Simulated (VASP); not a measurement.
# Neighbours in Sr₂TaGaO₆, shell by shell

Sr₂TaGaO₆ in the tetragonal space group I4/m, with a = 5.497 Å and c = 7.872 Å. Cell and atoms were relaxed with LDA in VASP.

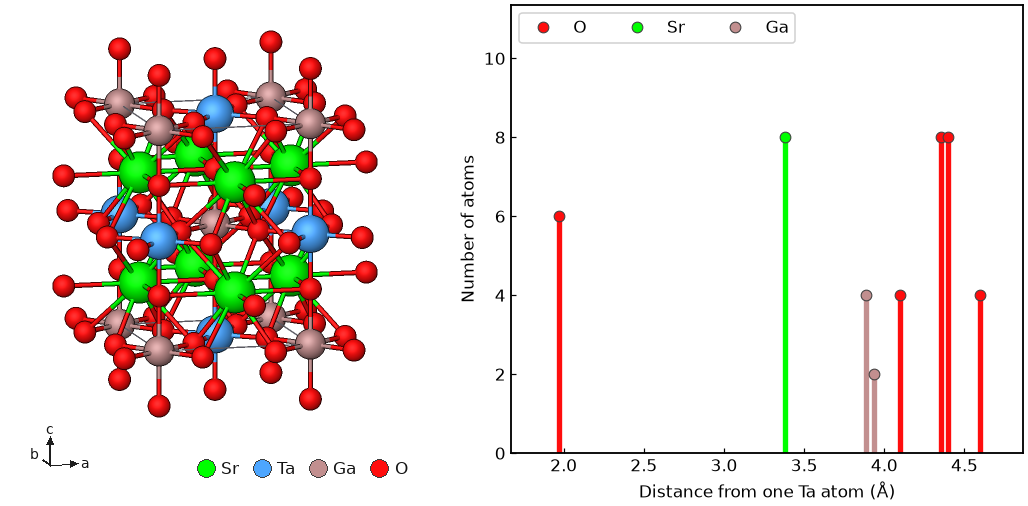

Counting outward from one Ta, the atoms come in shells: 6 O at 1.97 Å, 8 Sr at 3.38 Å, 4 Ga at 3.89 Å and 2 Ga at 3.94 Å. These are the distances at which a pair distribution function of the crystal peaks.

| distance (Å) | element | atoms |
| --- | --- | --- |
| 1.968 | O | 6 |
| 3.380 | Sr | 8 |
| 3.887 | Ga | 4 |
| 3.936 | Ga | 2 |
| 4.097 | O | 4 |
| 4.356 | O | 8 |
| 4.397 | O | 8 |
| 4.594 | O | 4 |

The run (VASP, cell relaxation, LDA, Sr2TaGaO6, 10 atoms, k-mesh 6×6×6, cutoff 520 eV) took 3.2 min on 16 MPI ranks of Intel Xeon 6975P-C (Granite Rapids), shared host.
